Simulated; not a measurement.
CuW$_{15}$Se$_{32}$: single-point calculation (part 1 of 2)

CuW$_{15}$Se$_{32}$ (defect cell, 48 atoms in the cell), computed with DFT PBE, scalar-relativistic, plane waves, PAW, spin-polarised.

The structure derives from a Materials Project entry. Figures and captions count atoms from 1; the log counts them from 0 in places.

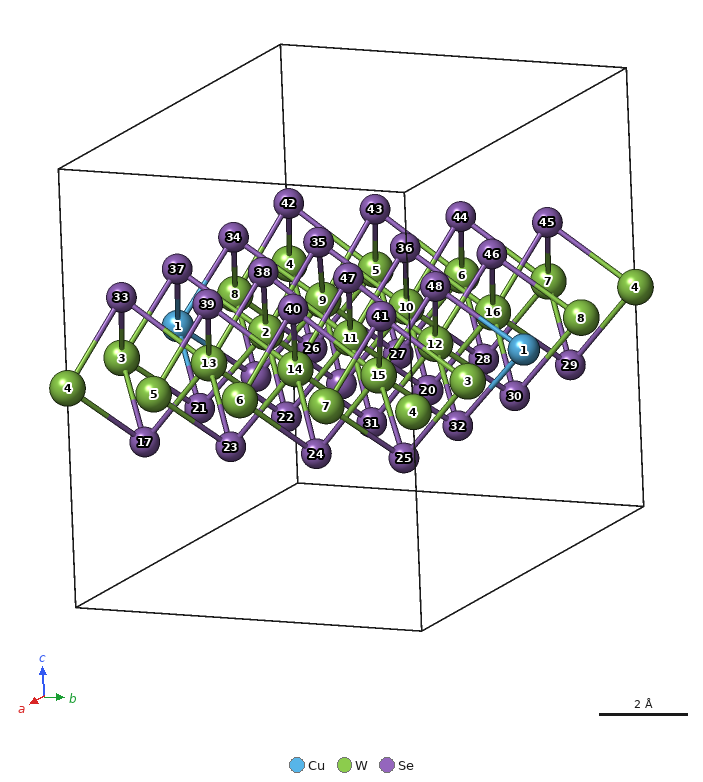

Figure 1. The structure as given in the input (ball-and-stick view of the cell of the calculation, with the vacuum cut short, seen slightly off an axis; atoms are numbered from 1 in the order of the input). An atom can appear more than once, as a periodic image. Near neighbours in the periodic cell (some may lie outside the picture): Cu has 6 Se at 2.54 Å; W has 6 Se at 2.53 to 2.55 Å; Se has 3 W at 2.53 to 2.55 Å; Se has 1 Cu at 2.54 Å and 2 W at 2.55 Å.

## Results in brief

```tsv
quantity	value
outcome	converged
electrons treated	741
free energy	−337430.8401 eV
Fermi energy	2.121 eV
gap on the k-point mesh	0.25 eV
net moment of the cell	5.00 μB
integrated absolute moment	5.33 μB
largest force (length of the vector)	0.034 eV/Å
hardware	8 threads of AMD EPYC (Zen 5), 32 GiB of memory available, shared host
wall time	67 s (CPU time 8.6 min)
peak memory	6 GiB
```

## Notes

Warnings of the run: the state was not tested for a lower one. So coarse a mesh can miss the band edges, so the true gap of this method can be much smaller, or zero. Spin–orbit coupling is left out, which matters for W. The k-point mesh is coarse for a cell of this size, so the results may not be converged.

## Input file
```yaml
crystal:
  lattice:
    - [-6.635875, 11.493672, 1.0e-06]
    - [6.635876, 11.493672, 2.0e-06]
    - [1.658969, 2.873418, -16.658142]
  atoms:
    - { symbol: Cu, position: [0.5003588128, -0.0001779799, 0.0001294956], spin: 0.5 }
    - { symbol: W, position: [0.5013953647, 0.2549922236, 0.0001312836], spin: 0.23 }
    - { symbol: W, position: [0.7552876252, 0.0011002791, 0.0001271449], spin: 0.23 }
    - { symbol: W, position: [-0.0004062006, 0.0010535952, 0.0001342124] }
    - { symbol: W, position: [-2.77963e-05, 0.2500036698, 0.0001353066] }
    - { symbol: W, position: [-0.0003769367, 0.4992823136, 0.0001246812] }
    - { symbol: W, position: [0.0005401445, 0.7496954588, 0.0001376748] }
    - { symbol: W, position: [0.2438432942, 0.0010936646, 0.0001373298], spin: 0.23 }
    - { symbol: W, position: [0.2438759035, 0.2549602289, 0.0001514335], spin: 0.23 }
    - { symbol: W, position: [0.2500444807, 0.5001830166, 0.0001426117] }
    - { symbol: W, position: [0.5013497124, 0.4992910323, 0.000125493] }
    - { symbol: W, position: [0.5013541443, 0.7435660504, 0.0001275241], spin: 0.23 }
    - { symbol: W, position: [0.7503044775, 0.2499641496, 0.0001282577] }
    - { symbol: W, position: [0.7502936332, 0.4997502971, 0.0001218616] }
    - { symbol: W, position: [0.7553343527, 0.7435462108, 0.0001213669], spin: 0.23 }
    - { symbol: W, position: [0.2500196207, 0.7496822107, 0.0001436919] }
    - { symbol: Se, position: [0.8344990342, 0.1102217336, 0.8980358578] }
    - { symbol: Se, position: [0.3310718257, 0.1089700754, 0.9018816922], spin: 0.2 }
    - { symbol: Se, position: [0.3338081121, 0.3576293088, 0.9000678352] }
    - { symbol: Se, position: [0.33375247, 0.608235161, 0.8995364695] }
    - { symbol: Se, position: [0.584781143, 0.1090443397, 0.9018347468], spin: 0.2 }
    - { symbol: Se, position: [0.5850055163, 0.3597108871, 0.8980451316] }
    - { symbol: Se, position: [0.8335040192, 0.3584070937, 0.8994478078] }
    - { symbol: Se, position: [0.8345298454, 0.6062759128, 0.8980110924] }
    - { symbol: Se, position: [0.8329688782, 0.8585238581, 0.9000543052] }
    - { symbol: Se, position: [0.0810521335, 0.1102331347, 0.898039289] }
    - { symbol: Se, position: [0.0810899658, 0.3596869202, 0.8980412866] }
    - { symbol: Se, position: [0.083433696, 0.6082311702, 0.8995353928] }
    - { symbol: Se, position: [0.083411279, 0.8585967439, 0.8995386402] }
    - { symbol: Se, position: [0.3337738315, 0.8585149863, 0.9000660322] }
    - { symbol: Se, position: [0.5849978531, 0.6062833928, 0.8980350905] }
    - { symbol: Se, position: [0.5847643516, 0.8552624975, 0.9018646834], spin: 0.2 }
    - { symbol: Se, position: [0.8345038792, 0.0591663462, 0.1022266518] }
    - { symbol: Se, position: [0.3310860696, 0.059834331, 0.098398176], spin: 0.2 }
    - { symbol: Se, position: [0.3338253414, 0.3075924717, 0.1002218038] }
    - { symbol: Se, position: [0.3337577339, 0.5579315279, 0.1007448818] }
    - { symbol: Se, position: [0.5847909548, 0.0598781202, 0.0984300443], spin: 0.2 }
    - { symbol: Se, position: [0.5850097189, 0.3086625791, 0.1022196287] }
    - { symbol: Se, position: [0.8335012661, 0.3080772079, 0.1008117698] }
    - { symbol: Se, position: [0.834516832, 0.5552396868, 0.1022263453] }
    - { symbol: Se, position: [0.8329548104, 0.8084804598, 0.1002005891] }
    - { symbol: Se, position: [0.0810369611, 0.0591933403, 0.102232924] }
    - { symbol: Se, position: [0.0810586505, 0.3086715389, 0.1022362556] }
    - { symbol: Se, position: [0.0834089608, 0.5579445807, 0.1007274132] }
    - { symbol: Se, position: [0.0833907504, 0.8083037198, 0.1007338721] }
    - { symbol: Se, position: [0.3337894471, 0.8084804161, 0.1002156371] }
    - { symbol: Se, position: [0.5850213088, 0.5552327166, 0.102218677] }
    - { symbol: Se, position: [0.5847934109, 0.8061157161, 0.0984101806], spin: 0.2 }
magnetization:
  spin_polarized: true
basis:
  ecutwfc: 420
  fft_grid_basis: typed
kpoints:
  mp_grid: { grid: [1, 1, 1] }
hamiltonian:
  xc: pbe
  pseudopotentials: { kind: paw }
scf:
  occupations: { method: gaussian, width: 0.05 }
output:
  forces: true
  stress: false
  eigenvalues: true
  bader: true
  write_density: true
  volumetric_format: npy
  populations: true
```

Command:
```bash
dft run input.yaml --threads 8 --pin off --max-ram 16384MiB --backend cpu --events-out ev --progress --plain --runs-dir out
```

## Log
```
Engine: dft, x86_64-unknown-linux-gnu
Pseudopotentials: kind: paw
Pseudopotential: Cu, paw, valence charge 19, recommended cutoff 420 eV (normal), Cu.paw
Pseudopotential: W, paw, valence charge 14, recommended cutoff 420 eV (normal), W.paw
Pseudopotential: Se, paw, valence charge 16, recommended cutoff 420 eV (normal), Se.paw
Functional definition: PBE
  parameter kappa = 0.804
  parameter beta = 0.06672455060314922
  exchange = pbe_x(kappa = kappa, mu = beta*pi^2/3)
  correlation = pbe_c(beta = beta)
Crystal: 48 atoms, lattice volume = 2541.052 Å³
Basis set: ecut = 420 eV, 49711 PW (Γ), exchange–correlation on 180×180×240 points (8 copies of the dense FFT grid, shifted against one another)
Bands: 447, of which v1, the nominal top of the filled ones, is band 371 counted from 1 (370 counted from 0)
Symmetry: 1 space group operations
Space group: P1 (ITA 1), of the structure as read, at distance tolerance 1.4e-4 Å
Magnetic group: BNS 1.1 (UNI 1), of the structure as read, at distance tolerance 1.4e-4 Å
k-points: 1
Non-local potential: Cu, projectors of the file, l = 0: 3, l = 1: 2, l = 2: 3, l = 3: 1
Non-local potential: W, projectors of the file, l = 0: 3, l = 1: 2, l = 2: 2, l = 3: 1
Non-local potential: Se, projectors of the file, l = 0: 2, l = 1: 2, l = 2: 3, l = 3: 1
PAW form: soft (Blöchl's): semilocal exchange-correlation on the pseudo side does not see the compensation charge
PAW one-centre angular grid: Cu, 590 points (default); XC on 64 Gauss nodes
PAW one-centre angular grid: W, 590 points (default); XC on 64 Gauss nodes
PAW one-centre angular grid: Se, 590 points (default); XC on 64 Gauss nodes
Initial density: superposition of atomic densities (neutral atoms: chi_scale 0, normalization atom)
Starting moments: Σ|m| = 3.08 μB on 13 of 48 sites
Initial wavefunctions: pseudopotential atomic-orbital guess
Functional: x = pbe(κ = 0.804, μ = 0.2195149727645171), c = pbe(β = 0.06672455060314922)
SCF iter   1: F=—  HF=-337436.074588 eV  |F-HF|=—  |Δ(HF+E_count)|=         —  Δρ=3.39e-2 (↑2.74e-2 ↓3.39e-2)  dr2=1.05e2  dr2_m=4.06e-1  M=0.908 μB ∫|m|=1.088 μB  β_m=0.30  ethr=3.10e-3  ⟨swp⟩=7.0  Hψ=3471  notcnv=0  defer=17
Mixer restart at iter 1: flushing history
preconditioner: auto → Resta (q_TF=auto, 2.222 Å⁻¹)  ε∞=3.1  [insulator: Δε(μ)=0.340 eV  Ē_g=8.734 eV  σ=0.050 eV  W_gap=0.52  n_scr=468 (ndim 8)  ℏωp=12.6 eV  f_vac=0.593  D(μ)=26.85/eV (n_scr^D=106)  ε∞_Penn≈3.1  vacuum switching on, ρ_ref=5.5e-3 e/Å³]
spin=Collinear: Resta preconditioning applied to the charge; magnetization (m = ρ↑ − ρ↓) channel mixes plain (no charge-response kernel on spin).
SCF iter   2: F=—  HF=-337441.118585 eV  |F-HF|=—  |Δ(HF+E_count)|=    5.04e0  Δρ=2.31e-2 (↑2.09e-2 ↓2.31e-2)  dr2=4.73e1  dr2_m=6.70e-2  M=0.987 μB ∫|m|=1.144 μB  β_m=0.25  ethr=3.10e-3  ⟨swp⟩=4.0  Hψ=2304  notcnv=0  defer=142
SCF iter   3: F=—  HF=-337432.141232 eV  |F-HF|=—  |Δ(HF+E_count)|=    8.98e0  Δρ=1.22e-2 (↑1.20e-2 ↓1.22e-2)  dr2=1.44e1  dr2_m=5.38e-2  M=2.722 μB ∫|m|=2.811 μB  β_m=0.48  ethr=3.10e-3  ⟨swp⟩=3.0  Hψ=1810  notcnv=0  defer=124
SCF iter   4: F=—  HF=-337431.070813 eV  |F-HF|=—  |Δ(HF+E_count)|=    1.07e0  Δρ=1.98e-2 (↑4.46e-3 ↓1.98e-2)  dr2=1.18e1  dr2_m=2.04e0  M=4.788 μB ∫|m|=4.956 μB  β_m=0.51  ethr=1.94e-3  ⟨swp⟩=3.5  Hψ=1842  notcnv=0  defer=133
SCF iter   5: F=—  HF=-337431.467864 eV  |F-HF|=—  |Δ(HF+E_count)|=   3.97e-1  Δρ=1.65e-2 (↑3.27e-3 ↓1.65e-2)  dr2=1.08e1  dr2_m=1.12e0  M=4.999 μB ∫|m|=5.245 μB  β_m=0.55  ethr=1.59e-3  ⟨swp⟩=2.0  Hψ=1104  notcnv=0  defer=127
SCF iter   6: F=—  HF=-337431.380057 eV  |F-HF|=—  |Δ(HF+E_count)|=   8.78e-2  Δρ=6.99e-3 (↑6.04e-3 ↓6.99e-3)  dr2=5.66e0  dr2_m=8.97e-3  M=5.000 μB ∫|m|=5.318 μB  β_m=0.53  ethr=1.46e-3  ⟨swp⟩=2.0  Hψ=994  notcnv=0  defer=127
SCF iter   7: F=—  HF=-337430.832184 eV  |F-HF|=—  |Δ(HF+E_count)|=   5.48e-1  Δρ=3.62e-3 (↑3.62e-3 ↓1.54e-3)  dr2=3.88e-1  dr2_m=1.33e-1  M=5.000 μB ∫|m|=5.346 μB  β_m=0.40  ethr=7.64e-4  ⟨swp⟩=2.0  Hψ=1185  notcnv=0  defer=136
SCF iter   8: F=—  HF=-337430.812787 eV  |F-HF|=—  |Δ(HF+E_count)|=   1.94e-2  Δρ=2.80e-3 (↑2.80e-3 ↓1.42e-3)  dr2=8.98e-2  dr2_m=9.55e-2  M=5.000 μB ∫|m|=5.339 μB  β_m=0.18  ethr=5.24e-5  ⟨swp⟩=2.0  Hψ=1140  notcnv=0  defer=136
SCF iter   9: F=—  HF=-337430.825032 eV  |F-HF|=—  |Δ(HF+E_count)|=   1.22e-2  Δρ=1.81e-3 (↑1.81e-3 ↓1.16e-3)  dr2=4.61e-2  dr2_m=4.49e-2  M=5.000 μB ∫|m|=5.341 μB  β_m=0.65  ethr=1.21e-5  ⟨swp⟩=2.0  Hψ=1399  notcnv=0  defer=136
SCF iter  10: F=—  HF=-337430.857733 eV  |F-HF|=—  |Δ(HF+E_count)|=   3.27e-2  Δρ=2.98e-3 (↑2.38e-4 ↓2.98e-3)  dr2=2.12e-1  dr2_m=4.87e-2  M=5.000 μB ∫|m|=5.356 μB  β_m=0.60  ethr=6.22e-6  ⟨swp⟩=3.0  Hψ=1654  notcnv=0  defer=136  recentre
SCF iter  11: F=—  HF=-337430.838529 eV  |F-HF|=—  |Δ(HF+E_count)|=   1.92e-2  Δρ=2.68e-4 (↑2.13e-4 ↓2.68e-4)  dr2=4.28e-3  dr2_m=8.81e-4  M=4.999 μB ∫|m|=5.369 μB  β_m=0.56  ethr=6.22e-6  ⟨swp⟩=3.0  Hψ=1797  notcnv=0  defer=130
SCF iter  12: F=—  HF=-337430.839897 eV  |F-HF|=—  |Δ(HF+E_count)|=   1.37e-3  Δρ=8.62e-5 (↑8.62e-5 ↓8.61e-5)  dr2=1.47e-3  dr2_m=3.19e-5  M=4.999 μB ∫|m|=5.378 μB  β_m=0.54  ethr=5.78e-7  ⟨swp⟩=2.5  Hψ=1415  notcnv=0  defer=130
SCF iter  13: F=—  HF=-337430.839994 eV  |F-HF|=—  |Δ(HF+E_count)|=   9.69e-5  Δρ=4.55e-5 (↑4.55e-5 ↓4.27e-5)  dr2=2.96e-4  dr2_m=9.19e-6  M=4.999 μB ∫|m|=5.380 μB  β_m=0.62  ethr=1.99e-7  ⟨swp⟩=2.0  Hψ=1118  notcnv=0  defer=130
SCF iter  14: F=—  HF=-337430.840073 eV  |F-HF|=—  |Δ(HF+E_count)|=   7.82e-5  Δρ=2.32e-5 (↑2.23e-5 ↓2.32e-5)  dr2=1.02e-4  dr2_m=1.69e-6  M=4.999 μB ∫|m|=5.383 μB  β_m=0.63  ethr=3.99e-8  ⟨swp⟩=2.0  Hψ=1175  notcnv=0  defer=130
SCF iter  15: F=—  HF=-337430.840089 eV  |F-HF|=—  |Δ(HF+E_count)|=   1.63e-5  Δρ=8.93e-6 (↑7.89e-6 ↓8.93e-6)  dr2=1.60e-5  dr2_m=8.00e-8  M=4.999 μB ∫|m|=5.385 μB  β_m=0.55  ethr=1.37e-8  ⟨swp⟩=2.0  Hψ=1187  notcnv=0  defer=130
SCF iter  16: F=—  HF=-337430.840089 eV  |F-HF|=—  |Δ(HF+E_count)|=   1.63e-7  Δρ=3.82e-6 (↑3.64e-6 ↓3.82e-6)  dr2=3.57e-6  dr2_m=5.01e-8  M=4.999 μB ∫|m|=5.385 μB  β_m=0.53  ethr=2.16e-9  ⟨swp⟩=2.0  Hψ=1363  notcnv=0  defer=130
SCF iter  17: F=—  HF=-337430.840090 eV  |F-HF|=—  |Δ(HF+E_count)|=   9.98e-7  Δρ=8.35e-6 (↑2.52e-6 ↓8.35e-6)  dr2=3.55e-6  dr2_m=2.61e-7  M=4.999 μB ∫|m|=5.385 μB  β_m=0.53  ethr=4.82e-10  ⟨swp⟩=2.0  Hψ=1604  notcnv=0  defer=130
SCF iter  18: F=—  HF=-337430.840090 eV  |F-HF|=—  |Δ(HF+E_count)|=   1.75e-7  Δρ=1.11e-6 (↑7.95e-7 ↓1.11e-6)  dr2=2.46e-7  dr2_m=3.36e-9  M=4.999 μB ∫|m|=5.385 μB  β_m=0.54  ethr=4.79e-10  ⟨swp⟩=2.0  Hψ=1587  notcnv=0  defer=130
SCF iter  19: F=—  HF=-337430.840090 eV  |F-HF|=—  |Δ(HF+E_count)|=   1.37e-7  Δρ=3.26e-6 (↑1.14e-6 ↓3.26e-6)  dr2=4.46e-7  dr2_m=3.25e-8  M=4.999 μB ∫|m|=5.385 μB  β_m=0.54  ethr=3.32e-11  ⟨swp⟩=3.0  Hψ=1741  notcnv=0  defer=130
SCF iter  20: F=-337430.840090 eV  HF=-337430.840090 eV  |F-HF|=2.97e-9  |Δ(HF+E_count)|=   1.82e-8  Δρ=4.81e-7 (↑2.87e-7 ↓4.81e-7)  dr2=1.43e-8  dr2_m=1.98e-9  M=4.999 μB ∫|m|=5.385 μB  ethr=1.35e-11  ⟨swp⟩=13.5  Hψ=4531  notcnv=0
SCF 1 converged in 20 iterations: F = -337430.840090 eV  dr2 = 1.43e-8
  greatest PAW one-centre occupation: 1.000 electrons in one spin orbital (limit 2), on the Cu atom at site 0 (counted from 0), in its partial waves of l = 0
```

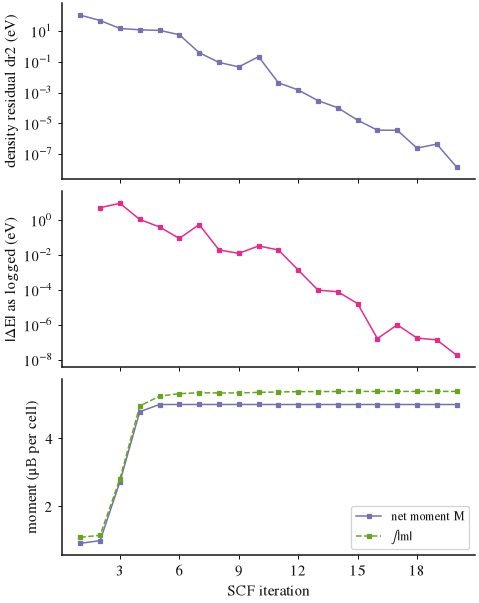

Figure 2. Convergence of the self-consistent field: density residual dr2, size of the energy change and magnetic moment against the SCF iteration. The residual comes down, with one marked jump up, by a factor of about 5, at step 10. The net moment goes from 0.9 to 5.0 μB per cell.

```
SCF converged after 20 iterations
Magnetization: 4.9993 μB (372.9997 up, 368.0003 down)
Absolute magnetization: 5.3258 μB (∫|ρ↑−ρ↓|, with the PAW one-centre terms)
Spin contamination: 0.0194 ħ² per cell (⟨S²⟩ above its minimum at these occupations)
Per-site moments (μB) at R_I (Å): [(0.500558128456618, 1.0482118551892972), (0.22764363686059813, 1.0430926431715404), (0.22739917576390348, 1.043125259164643), (0.030734490934347002, 1.0511027765644558), (0.005270151120148151, 1.0495319017016063), (0.030712297277339096, 1.0511541968844633), (0.012545227791571226, 1.0496146529667796), (0.22781711852455122, 1.043091844373199), (0.2276765461350787, 1.0431195632751342), (0.012557709270342896, 1.0497025588629876), (0.030798234514308638, 1.0510842254183335), (0.22773986496649376, 1.043118496666408), (0.005324098943884957, 1.049555116525385), (0.0052781688007975435, 1.0496663756619231), (0.22744422641276937, 1.04308507816788), (0.012580563296690883, 1.0496556250174702), (0.007609215374399018, 1.043125259164643), (0.20235379129041917, 1.048789447142059), (-0.0002964251998394403, 1.0507542148661384), (0.008516725364015112, 1.0496772748730385), (0.20178095734110418, 1.0482138440517097), (0.007603641210500317, 1.0430926431715404), (0.0026628136782211715, 1.049555116525385), (0.007613524295878964, 1.0431708472316201), (-0.0003293050498757192, 1.0507888331335231), (0.007629997134218693, 1.043091844373199), (0.007623732424653573, 1.0431278487074018), (0.008509346533815807, 1.0497117783516592), (0.008502993042957404, 1.0497016690071286), (-0.00028564401115555607, 1.0507499349234901), (0.007614899248098284, 1.043118496666408), (0.20188831922522912, 1.0482800022796446), (0.007610197666358647, 1.043152736921924), (0.20236496810231175, 1.0488301196597547), (-0.00029562014023785585, 1.0507682679726575), (0.008524705957206643, 1.0496556250174702), (0.20182123631456145, 1.0482118551892972), (0.007599420375773725, 1.0431012374767177), (0.002662115930197304, 1.0495319017016063), (0.007613228289443958, 1.04308507816788), (-0.0003323238317533698, 1.0507472736538757), (0.007632866903567022, 1.043133828488803), (0.007632001210102186, 1.0431195632751342), (0.00850698133824134, 1.0496146529667796), (0.008499555452854758, 1.0496598914219617), (-0.00028183532774743393, 1.0507902250508154), (0.007614892726896325, 1.0431308437390392), (0.20202478704942878, 1.0483880362258469)]
Free energy (F): -337430.840090 eV
Harris-Foulkes:  -337430.840090 eV  (|F-HF|=2.97e-9)
Internal energy: -337430.840001 eV  (E = F + TS)
E sigma→0 (E₀):  -337430.840046 eV
Entropy (-TS):   -0.000089 eV (-0.002 meV/atom)
Fermi energy:    2.120662 eV
--- Per-component energies (eV) ---
  E_band       = -21820.279566
  E_kinetic    = 10851.950475
  E_local      = -522019.930737  (includes V_loc(G=0)·N_el)
  E_nonlocal   = -18645.592194
  E_hartree    = 255087.422185
  E_xc         = -7431.375780
  E_vxc        = -6843.600995  (∫ρ·V_xc dr)
  E_paw        = -191271.052726  (= ΣΔE_a)
  E_vpaw       = 4662.122668  (= ΣTr[D̂ρ^β])
  E_aug_tail   = -0.019592  (compensation charges beyond the density's cutoff)
  E_ewald      = 135997.758368
  E_smearing   = -0.000089  (= −TS)
  E_closure    = -0.000000  (closes the sum)
  Σ components = -337430.840090   (vs F -337430.840090, Δ=0.00e0)
```
